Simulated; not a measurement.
## How many bands does the GW gap of In2O3 (R-3c) need?

Aim: see how the G0W0 gap of In2O3 (R-3c) on PBE moves with empty bands and screening cutoff, and what each rung costs.

Main program and level: unnamed code; G0W0 on PBE, plane waves, PAW.

**1. Set-up**

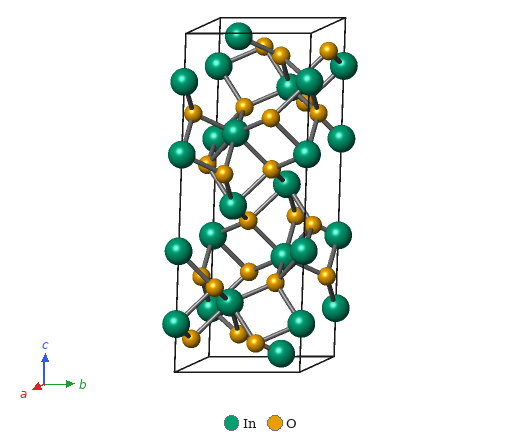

The cell as given, slightly off an axis (indium teal, oxygen orange). This picture shows the conventional cell, with its axes. Some periodic images of atoms are drawn too.

As a file:

```cif
data_structure
_symmetry_space_group_name_H-M 'R-3c:H'
_symmetry_Int_Tables_number 167
_cell_length_a 5.4870
_cell_length_b 5.4870
_cell_length_c 14.5100
_cell_angle_alpha 90.000
_cell_angle_beta 90.000
_cell_angle_gamma 120.000
_cell_volume 378.33
loop_
_atom_site_label
_atom_site_type_symbol
_atom_site_symmetry_multiplicity
_atom_site_Wyckoff_symbol
_atom_site_fract_x
_atom_site_fract_y
_atom_site_fract_z
_atom_site_occupancy
In1 In 12 c 0.33333 0.66667 0.02398 1
O1 O 18 e 0.29800 0.00000 0.25000 1
```

The cell and positions come from the Crystallography Open Database and are kept as given unless a step says otherwise. This is not the form that In2O3 usually takes at ambient conditions. The default PAW set here is soft_2. Its files were made with PBE.

**2. 185 empty bands, screening to 75 eV**

G0W0 replaces the xc potential by the self-energy, built once from these orbitals. Only a window of levels is corrected, while the sums run over the empty bands that the input names.

Contents of input.yaml:

```yaml
crystal:
  lattice:
    - [2.7435, 1.5839604635, 4.8366666667]
    - [-2.7435, 1.5839604635, 4.8366666667]
    - [0.0, -3.167920927, 4.8366666667]
  atoms:
    - { symbol: In, position: [0.35731, 0.35731, 0.35731] }
    - { symbol: In, position: [0.14269, 0.14269, 0.14269] }
    - { symbol: In, position: [0.64269, 0.64269, 0.64269] }
    - { symbol: In, position: [0.85731, 0.85731, 0.85731] }
    - { symbol: O, position: [0.548, 0.952, 0.25] }
    - { symbol: O, position: [0.25, 0.548, 0.952] }
    - { symbol: O, position: [0.952, 0.25, 0.548] }
    - { symbol: O, position: [0.452, 0.048, 0.75] }
    - { symbol: O, position: [0.75, 0.452, 0.048] }
    - { symbol: O, position: [0.048, 0.75, 0.452] }
kpoints:
  mp_grid: { grid: [4, 4, 4] }
hamiltonian:
  xc: pbe
scf:
  occupations: { method: fixed }
gw:
  n_empty_bands: 185
  ecut_chi: 75.0
  qp_bands: [v3, c3]
  qp_kpoints: band_edges
  screening: { model: contour_deformation }
```

Command:

```console
dft run input.yaml --threads 3 --pin off --max-ram 64512MiB --backend cuda --events-out ev --progress --plain --runs-dir out --devices 1 --max-vram 24GiB  # rebuilt from the run's record
```

Numbers of over 12 decimals in the logs are rounded to 6 here.

The program printed:

```text
GPUs: using 1 of 1 available (devices: 1).
Engine: dft, x86_64-unknown-linux-gnu
Pseudopotentials: kind: paw
Pseudopotential: In, paw, valence charge 13, recommended cutoff 420 eV (normal), In.paw
Pseudopotential: O, paw, valence charge 6, recommended cutoff 420 eV (normal), O.paw
Functional definition: PBE
  parameter kappa = 0.804
  parameter beta = 0.066725
  exchange = pbe_x(kappa = kappa, mu = beta*pi^2/3)
  correlation = pbe_c(beta = beta)
device memory: the entry about to start is reckoned to put 2.9 GiB on a device that reports 74.9 GiB free (of which the cap on the GPU budget leaves the run 24.0 GiB)
GPU FFT provider: cuFFT
GPU libraries: cuBLAS 13.8.1, cuFFT 12.4.0, cuSOLVER 12.3.2
Crystal: 10 atoms, lattice volume = 126.109 Å³
Basis set: ecut = 420 eV, 2453 PW (Γ)
Bands: 54, of which v1, the nominal top of the filled ones, is band 44 counted from 1 (43 counted from 0)
Symmetry: 12 space group operations
Space group: R-3c (ITA 167), of the structure as read, at distance tolerance 5.0e-5 Å
k-points: 13 of 64
Non-local potential: In, projectors of the file, l = 0: 2, l = 1: 2, l = 2: 2, l = 3: 2
Non-local potential: O, projectors of the file, l = 0: 2, l = 1: 2, l = 2: 1
PAW form: soft (Blöchl's): semilocal exchange-correlation on the pseudo side does not see the compensation charge
PAW one-centre angular grid: In, 590 points (default); XC on 64 Gauss nodes
PAW one-centre angular grid: O, 110 points (default); XC on 64 Gauss nodes
Initial density: superposition of atomic densities (neutral atoms: chi_scale 0, normalization atom), corrected by the library's trained network
Initial wavefunctions: pseudopotential atomic-orbital guess
GPU buffer pool allocated for 64000 grid points (all kernels)
GPU transforms: local potential and band sums: pruned to the plane-wave sphere, on 40×40×40
Functional: x = pbe(κ = 0.804, μ = 0.219515), c = pbe(β = 0.066725)
SCF iter   1: F=—  HF=-25796.293230 eV  |F-HF|=—  |Δ(HF+E_count)|=         —  Δρ=9.54e-4  dr2=3.77e-4  ethr=1.77e-3  ⟨swp⟩=4.9  Hψ=2472  notcnv=0  defer=99
preconditioner: auto → Resta (q_TF=auto, 2.569 Å⁻¹)  ε∞=4.6  [insulator: Δε(μ)=1.305 eV  Ē_g=16.395 eV  n_scr=32 (ndim 8)  ℏωp=31.0 eV  f_vac=0.019  ε∞_Penn≈4.6]
SCF iter   2: F=—  HF=-25796.293909 eV  |F-HF|=—  |Δ(HF+E_count)|=   6.79e-4  Δρ=5.19e-4  dr2=8.62e-5  ethr=4.29e-7  ⟨swp⟩=2.6  Hψ=1606  notcnv=0  defer=104
SCF iter   3: F=—  HF=-25796.294257 eV  |F-HF|=—  |Δ(HF+E_count)|=   3.48e-4  Δρ=2.12e-4  dr2=2.38e-5  ethr=9.79e-8  ⟨swp⟩=2.0  Hψ=872  notcnv=0  defer=98
SCF iter   4: F=—  HF=-25796.294316 eV  |F-HF|=—  |Δ(HF+E_count)|=   5.90e-5  Δρ=3.33e-5  dr2=1.58e-6  ethr=2.70e-8  ⟨swp⟩=2.8  Hψ=1210  notcnv=0  defer=103
SCF iter   5: F=—  HF=-25796.294317 eV  |F-HF|=—  |Δ(HF+E_count)|=   1.07e-6  Δρ=9.97e-6  dr2=1.33e-7  ethr=1.80e-9  ⟨swp⟩=3.0  Hψ=1309  notcnv=0  defer=103
SCF iter   6: F=-25796.294317 eV  HF=-25796.294317 eV  |F-HF|=6.98e-9  |Δ(HF+E_count)|=   1.27e-7  Δρ=3.42e-6  dr2=1.39e-8  ethr=1.14e-10  ⟨swp⟩=8.7  Hψ=2439  notcnv=0
SCF 1 converged in 6 iterations: F = -25796.294317 eV  dr2 = 1.39e-8
  greatest PAW one-centre occupation: 0.990 electrons in one spin orbital (limit 2), on the In atom at site 3 (counted from 0), in its partial waves of l = 2
device memory: the entry about to start is reckoned to put 3.6 GiB (of the 3.6 GiB reckoned in all, the device holds 0.1 GiB already) on a device that reports 74.2 GiB free (of which the cap on the GPU budget leaves the run 24.0 GiB)
NSCF: frozen V_eff on 13 k-points
the band table was solved once the SCF had ended and its energy, with any forces and stress, was formed, with the checks that follow a solve (2616 applications of the Hamiltonian). They found nothing against the state; the energy, forces and stress were not computed again (output.eigenvalues in the input reference)
device memory: the entry about to start is reckoned to put 4.1 GiB on a device that reports 74.0 GiB free (of which the cap on the GPU budget leaves the run 24.0 GiB)
NSCF: frozen V_eff on 13 k-points
G₀W₀ screening: q 1/13
[... further progress lines ...]
device memory: the entry about to start is reckoned to put 0.9 GiB on a device that reports 74.0 GiB free (of which the cap on the GPU budget leaves the run 24.0 GiB)
NSCF: frozen V_eff on 1 k-points
device memory: the entry about to start is reckoned to put 0.9 GiB on a device that reports 74.0 GiB free (of which the cap on the GPU budget leaves the run 24.0 GiB)
NSCF: frozen V_eff on 1 k-points
device memory: the entry about to start is reckoned to put 0.9 GiB on a device that reports 74.0 GiB free (of which the cap on the GPU budget leaves the run 24.0 GiB)
NSCF: frozen V_eff on 1 k-points
SCF converged after 6 iterations
Free energy (F): -25796.294317 eV
Harris-Foulkes:  -25796.294317 eV  (|F-HF|=6.98e-9)
Internal energy: -25796.294317 eV  (E = F + TS)
E sigma→0 (E₀):  -25796.294317 eV
Fermi energy:    8.988424 eV
--- Per-component energies (eV) ---
  E_band       = 41.059659
  E_kinetic    = 2036.805507
  E_local      = -5861.452816  (includes V_loc(G=0)·N_el)
  E_nonlocal   = 1775.048825
  E_hartree    = 2256.569663
  E_xc         = -1298.884150
  E_vxc        = -957.448040  (∫ρ·V_xc dr)
  E_paw        = -17593.286534  (= ΣΔE_a)
  E_vpaw       = -1465.046907  (= ΣTr[D̂ρ^β])
  E_aug_tail   = 0.014556  (compensation charges beyond the density's cutoff)
  E_ewald      = -7111.109369
  E_smearing   = -0.000000  (= −TS)
  E_closure    = -0.000000  (closes the sum)
  Σ components = -25796.294317   (vs F -25796.294317, Δ=0.00e0)
--- Band table (eV; the first three rows and the last of 13) ---
  k-point 0: bands = [... 40 lower, 8.7280, 8.7280, 8.9541, 8.9541, 10.2976, 14.6122, 15.3066, 16.3633, ... 6 higher]
  k-point 1: bands = [... 40 lower, 8.5901, 8.6048, 8.8252, 8.9884, 11.8766, 15.0372, 15.1239, 15.7523, ... 6 higher]
  k-point 2: bands = [... 40 lower, 8.2434, 8.2434, 8.9324, 8.9324, 13.9921, 13.9921, 14.9342, 14.9342, ... 6 higher]
  k-point 12: bands = [... 40 lower, 8.8059, 8.8059, 8.8059, 8.8059, 13.4382, 13.4382, 16.2232, 16.2232, ... 6 higher]
--- G₀W₀: contour deformation, 6 samples at zero and on the imaginary axis and 3 off it, 64 q-points, 185 empty bands' worth ---
  eigenvalues of the whole cell's RPA ε∞ on this k-mesh (on a slab, of 1 + 4πα/V) = 5.0186, 5.1644, 5.1644; static W/v taken at q = 0 is 0.195416
  bands read: the sum over 229 bands ends inside a degenerate multiplet in 4 slots, whose members it reads at an even weight; the widest, k=12: bands 229 to 232 (counted from 1) at 1/4 each
  gw.qp_kpoints: band_edges: 13 of 13 stored k-points solved, in 1 pass; an edge of the gap read off the rows below is read off those points alone
  `?` marks the rows in doubt; gw_qp.tsv's column doubts and the gw_qp event give each row's grounds
    ik  band        ε_KS         Σx   Σc(E_QP)       V_xc       Z   E_QP_lin       E_QP  E_QP is
     0    42      8.7280   -26.5821     4.8950   -21.3427  0.7430     8.3811     8.3837  root
     0    43      8.9541   -27.5722     4.7078   -22.5533  0.7505     8.6410     8.6430  root
     0    44      8.9541   -27.5722     4.7078   -22.5533  0.7505     8.6410     8.6430  root
     0    45     10.2976   -12.3937    -3.1500   -16.1400  0.8219    10.8988    10.8939  root
     0    46     14.6122    -9.2370    -4.1560   -14.2515  0.8105    15.4863    15.4706  root
     0    47     15.3066   -12.9607    -4.2933   -18.5615  0.7922    16.7021    16.6140  root ?
     1    42      8.6048   -26.9161     4.6939   -21.8703  0.7481     8.2502     8.2529  root
     1    43      8.8252   -26.7090     4.9798   -21.3751  0.7419     8.4683     8.4711  root
     1    44      8.9884   -26.9149     4.9632   -21.6165  0.7431     8.6508     8.6532  root
     1    45     11.8766   -14.3366    -2.7423   -17.9110  0.8011    12.7206    12.7086  root
     1    46     15.0372   -12.4678    -4.1962   -17.8949  0.7973    16.3223    16.2681  root
     1    47     15.1239   -11.4160    -4.1811   -16.7153  0.7930    16.2797    16.2421  root
     2    42      8.2434   -26.3265     4.7821   -21.1710  0.7428     7.8666     7.8699  root
     2    43      8.9324   -26.9241     4.9461   -21.6347  0.7435     8.5865     8.5890  root
     2    44      8.9324   -26.9241     4.9461   -21.6347  0.7435     8.5865     8.5890  root
     2    45     13.9921   -13.7218    -3.5856   -18.4211  0.7876    15.1414    15.1058  root
     2    46     13.9921   -13.7218    -3.5856   -18.4211  0.7876    15.1414    15.1058  root
     2    47     14.9342   -11.6361    -4.1769   -16.9351  0.8001    16.0922    16.0562  root
     3    42      8.7013   -26.9988     4.8170   -21.8271  0.7462     8.3439     8.3466  root
     3    43      8.7469   -26.5154     5.0196   -21.1168  0.7406     8.3646     8.3679  root
     3    44      8.9328   -27.3357     4.7588   -22.2725  0.7484     8.6264     8.6283  root
     3    45     12.1911   -14.4806    -2.7893   -18.1475  0.7985    13.0830    13.0687  root
     3    46     15.1071   -12.6055    -4.2195   -18.0690  0.7952    16.4092    16.3511  root
     3    47     15.1425   -11.4237    -4.1648   -16.7003  0.7920    16.2917    16.2543  root
     4    42      8.7381   -26.7984     4.8670   -21.5686  0.7445     8.3724     8.3753  root
[...]
6    47     15.5108   -13.6250    -4.3314   -19.2741  0.7751    16.9279    16.8285  root ?
[...]
7    47     15.5383   -12.6534    -4.4210   -18.3800  0.7915    16.9325    16.8440  root ?
[...]
8    47     15.5605   -12.9166    -4.3907   -18.6122  0.7865    16.9548    16.8655  root ?
[...]
10    47     15.5426   -13.2881    -4.3356   -18.9296  0.7806    16.9416    16.8485  root ?
[...]
11    46     14.6151   -13.4475    -3.9025   -18.5409  0.7868    15.8494    15.8060  root
    11    47     14.9935   -12.7396    -4.0170   -17.9286  0.7851    16.2098    16.1656  root
    12    42      8.8059   -26.9404     4.8523   -21.7496  0.7449     8.4649     8.4674  root
    12    43      8.8059   -26.9404     4.8523   -21.7496  0.7449     8.4649     8.4674  root
    12    44      8.8059   -26.9404     4.8523   -21.7496  0.7449     8.4649     8.4674  root
    12    45     13.4382   -13.2560    -3.4015   -17.6445  0.7947    14.4500    14.4253  root
    12    46     13.4382   -13.2560    -3.4015   -17.6445  0.7947    14.4500    14.4253  root
    12    47     16.2232   -13.2848    -4.5898   -19.3480  0.7743    17.7407    17.6966  root
```

Wall time 11 s (1 × NVIDIA H100 80GB HBM3 (shared by 3 runs) with 3 threads of AMD EPYC 7R13 (Zen 3), shared host); peak memory 1.4 GiB.

Numbers from this step:

```yaml
bands_summed: 229
rpa_eps_infinity_on_this_mesh_eigenvalues: 5.019, 5.164, 5.164
plane_waves_in_the_screening_matrix: 175
q_points_in_the_mesh: 64
g0w0_gap_on_the_mesh: 2.241 eV
k_of_the_valence_top: 0, 0, 0.25
k_of_the_conduction_bottom: 0, 0, 0
starting_gap_on_the_mesh: 1.309 eV
z_at_the_valence_top: 0.7431
z_at_the_conduction_bottom: 0.8219
least_direct_g0w0_gap_on_the_computed_points: 2.251 eV
```

The gap on the mesh goes from 1.31 eV to 2.24 eV, a correction of +0.93 eV. Between the two edge states, bare exchange in place of the xc potential would open the gap by 9.04 eV, and correlation takes back 8.11 eV.

**3. 526 empty bands, screening to 150 eV**

Another rung: the empty bands reach about as high as the screening cutoff, so the two stay in balance.

Changes to input.yaml since step 2:

```diff
@@ -23,4 +23,4 @@
 gw:
-  n_empty_bands: 185
-  ecut_chi: 75.0
+  n_empty_bands: 526
+  ecut_chi: 150.0
   qp_bands: [v3, c3]
```

The program printed:

```text
GPUs: using 1 of 1 available (devices: 1).
[...]
GPU FFT provider: cuFFT
GPU libraries: cuBLAS 13.8.1, cuFFT 12.4.0, cuSOLVER 12.3.2
Crystal: 10 atoms, lattice volume = 126.109 Å³
Basis set: ecut = 420 eV, 2453 PW (Γ)
Bands: 54, of which v1, the nominal top of the filled ones, is band 44 counted from 1 (43 counted from 0)
[... 1 set-up line as in the run before ...]
[...]
k-points: 13 of 64
[...]
GPU buffer pool allocated for 64000 grid points (all kernels)
[...]
SCF iter   1: F=—  HF=-25796.293230 eV  |F-HF|=—  |Δ(HF+E_count)|=         —  Δρ=9.54e-4  dr2=3.77e-4  ethr=1.77e-3  ⟨swp⟩=4.9  Hψ=2472  notcnv=0  defer=99
[...]
SCF iter   6: F=-25796.294317 eV  HF=-25796.294317 eV  |F-HF|=6.98e-9  |Δ(HF+E_count)|=   1.27e-7  Δρ=3.42e-6  dr2=1.39e-8  ethr=1.14e-10  ⟨swp⟩=8.7  Hψ=2439  notcnv=0
SCF 1 converged in 6 iterations: F = -25796.294317 eV  dr2 = 1.39e-8
[...]
NSCF: frozen V_eff on 13 k-points
[...]
G₀W₀ screening: q 1/13
[... further progress lines ...]
[...]
SCF converged after 6 iterations
Free energy (F): -25796.294317 eV
[...]
Internal energy: -25796.294317 eV  (E = F + TS)
E sigma→0 (E₀):  -25796.294317 eV
Fermi energy:    8.988424 eV
[...]
--- Band table (eV; the first three rows and the last of 13) ---
  k-point 0: bands = [... 40 lower, 8.7280, 8.7280, 8.9541, 8.9541, 10.2976, 14.6122, 15.3066, 16.3633, ... 6 higher]
  k-point 1: bands = [... 40 lower, 8.5901, 8.6048, 8.8252, 8.9884, 11.8766, 15.0372, 15.1239, 15.7523, ... 6 higher]
  k-point 2: bands = [... 40 lower, 8.2434, 8.2434, 8.9324, 8.9324, 13.9921, 13.9921, 14.9342, 14.9342, ... 6 higher]
  k-point 12: bands = [... 40 lower, 8.8059, 8.8059, 8.8059, 8.8059, 13.4382, 13.4382, 16.2232, 16.2232, ... 6 higher]
[...]
0    42      8.7280   -26.5821     4.5645   -21.3427  0.7372     8.0422     8.0532  root
     0    43      8.9541   -27.5722     4.3484   -22.5533  0.7444     8.2736     8.2837  root
     0    44      8.9541   -27.5722     4.3484   -22.5533  0.7444     8.2736     8.2837  root
     0    45     10.2976   -12.3937    -3.3367   -16.1400  0.8165    10.7092    10.7072  root
     0    46     14.6122    -9.2370    -4.4120   -14.2515  0.8087    15.2211    15.2146  root
     0    47     15.3066   -12.9607    -4.6592   -18.5615  0.7891    16.2694    16.2482  root
     1    42      8.6048   -26.9161     4.3532   -21.8703  0.7422     7.9008     7.9121  root
     1    43      8.8252   -26.7090     4.6536   -21.3751  0.7360     8.1337     8.1448  root
[...]
12    44      8.8059   -26.9404     4.5134   -21.7496  0.7389     8.1177     8.1285  root
    12    45     13.4382   -13.2560    -3.6854   -17.6445  0.7903    14.1510    14.1413  root
    12    46     13.4382   -13.2560    -3.6854   -17.6445  0.7903    14.1510    14.1413  root
    12    47     16.2232   -13.2848    -5.0210   -19.3480  0.7705    17.2970    17.2654  root
```

Run time: 31 s. Hardware: 1 × NVIDIA H100 80GB HBM3 (shared by 3 runs) with 3 threads; peak memory 2.3 GiB.

Numbers from this step:

- bands summed: 570
- RPA ε∞ on this mesh (eigenvalues): 4.924, 5.070, 5.070
- plane waves in the screening matrix: 543
- q-points in the mesh: 64
- G0W0 gap on the mesh: 2.386 eV
- k of the valence top: 0, 0, 0.25
- k of the conduction bottom: 0, 0, 0
- starting gap on the mesh: 1.309 eV
- Z at the valence top: 0.7372
- Z at the conduction bottom: 0.8165
- least direct G0W0 gap on the computed points: 2.424 eV

Against the run with 4×4×4 mesh, 185 empty bands, screening to 75 eV, the gap moves by +0.15 eV.

**4. Changing the frequency model: 4×4×4 mesh, 526 empty bands, screening to 150 eV, plasmon pole**

A plasmon pole stands in for the full frequency dependence of the screening; this run shows what that costs in accuracy.

Changes to input.yaml since step 3:

```diff
@@ -27,2 +27,2 @@
   qp_kpoints: band_edges
-  screening: { model: contour_deformation }
+  screening: { model: godby_needs }
```

The program printed:

```text
GPUs: using 1 of 1 available (devices: 1).
[...]
GPU FFT provider: cuFFT
GPU libraries: cuBLAS 13.8.1, cuFFT 12.4.0, cuSOLVER 12.3.2
Crystal: 10 atoms, lattice volume = 126.109 Å³
Basis set: ecut = 420 eV, 2453 PW (Γ)
Bands: 54, of which v1, the nominal top of the filled ones, is band 44 counted from 1 (43 counted from 0)
[... 1 set-up line as in the run before ...]
[...]
k-points: 13 of 64
[...]
1    43      8.8252   -26.7090     4.6811   -21.3751  0.7818     8.1698     8.1723  root
[...]
12    44      8.8059   -26.9404     4.5471   -21.7496  0.7831     8.1598     8.1622  root
    12    45     13.4382   -13.2560    -3.5793   -17.6445  0.8229    14.2492    14.2474  root
    12    46     13.4382   -13.2560    -3.5793   -17.6445  0.8229    14.2492    14.2474  root
    12    47     16.2232   -13.2848    -4.8186   -19.3480  0.8146    17.4728    17.4678  root
[key lines of the parts left out:]
SCF converged after 6 iterations
Free energy (F): -25796.294317 eV
Fermi energy:    8.988424 eV
```

The job ended after 72 s (1 × NVIDIA H100 80GB HBM3 (shared by 3 runs) with 3 threads; peak memory 3.9 GiB).

Numbers from this step:

* bands summed: 570
* plasmon-pole fit frequency: 31.02 eV
* RPA ε∞ on this mesh (eigenvalues): 4.924, 5.070, 5.070
* plane waves in the screening matrix: 543
* G0W0 gap on the mesh: 2.410 eV
* k of the valence top: 0, 0, 0.25
* k of the conduction bottom: 0, 0, 0
* starting gap on the mesh: 1.309 eV
* least direct G0W0 gap on the computed points: 2.433 eV

Against the run with 4×4×4 mesh, 526 empty bands, screening to 150 eV, the gap moves by +0.02 eV.

**5. The runs together**

Times are wall times on 1 × NVIDIA H100 80GB HBM3 (shared by 3 runs) with 3 threads of AMD EPYC 7R13 (Zen 3), shared host, good to a factor of about two.

```tsv
mesh	files	frequency	bands summed	cutoff (eV)	start (eV)	G0W0 (eV)	time	host memory (GiB)
4×4×4	default PAW	contour deformation	229	75	1.309	2.241	11 s	1.4
4×4×4	default PAW	contour deformation	570	150	1.309	2.386	31 s	2.3
4×4×4	default PAW	plasmon pole	570	150	1.309	2.410	72 s	3.9
```

How the two edges are built up, in eV (the quasiparticle level is the starting level plus Σx plus Σc less Vxc):

```tsv
run	edge	start	Σx	Σc	Vxc	Z	QP
229 bands	valence top	8.99	-26.91	4.96	-21.62	0.74	8.65
229 bands	conduction bottom	10.30	-12.39	-3.15	-16.14	0.82	10.89
570 bands	valence top	8.99	-26.91	4.63	-21.62	0.74	8.32
570 bands	conduction bottom	10.30	-12.39	-3.34	-16.14	0.82	10.71
```

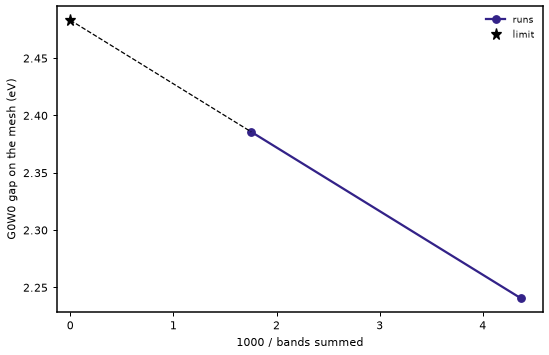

The gap against one over the number of bands; the dashed line carries the two highest rungs to the limit.

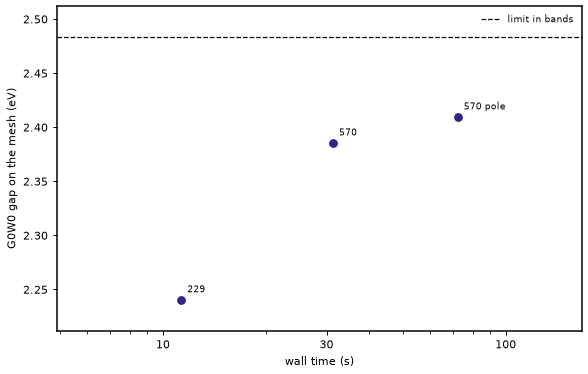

Result against wall time.

**6. Results**

| Quantity | Value |
| --- | --- |
| 229 bands, 75 eV | 2.241 eV |
| 570 bands, 150 eV | 2.386 eV |
| estimated limit in bands and cutoff | 2.48 eV |
| mesh and start | 4×4×4, PBE |

A line in one over the bands through the two rungs gives 2.48 eV, +0.10 eV from the top rung; with two points alone it is an unchecked estimate. The rungs stand 0.24 eV (229 bands) and 0.10 eV (570 bands) from it. From 229 to 570 bands the gap moves by +0.15 eV while the time grows 2.8-fold. Σc changes by −0.33 eV at the valence top and −0.19 eV at the conduction bottom, so both edges matter. The plasmon-pole model gives +0.02 eV against contour deformation, 2 % of the correction, and saved no time in this program. The many-body steps are scalar-relativistic: spin-orbit coupling is not in them.

[Paths, hosts, dates, memory and timing lines, banners, echoed tables and standing remarks are left out of the program output.]

[Logs are printed without paths, hosts, clocks, repeated set-up lines and the standing remarks that a program may print on its own settings, such as how far it seeks lower states.]

[Runs of the session that timed out or met a known fault of the program may be left out.]

[Cells called generated may have been cut or substituted from an entry of the Crystallography Open Database or the Materials Project.]

[Hosts, paths, dates, database ids (printed as entryN), source tags and the programs' standing remarks are cut or masked in the printed files.]
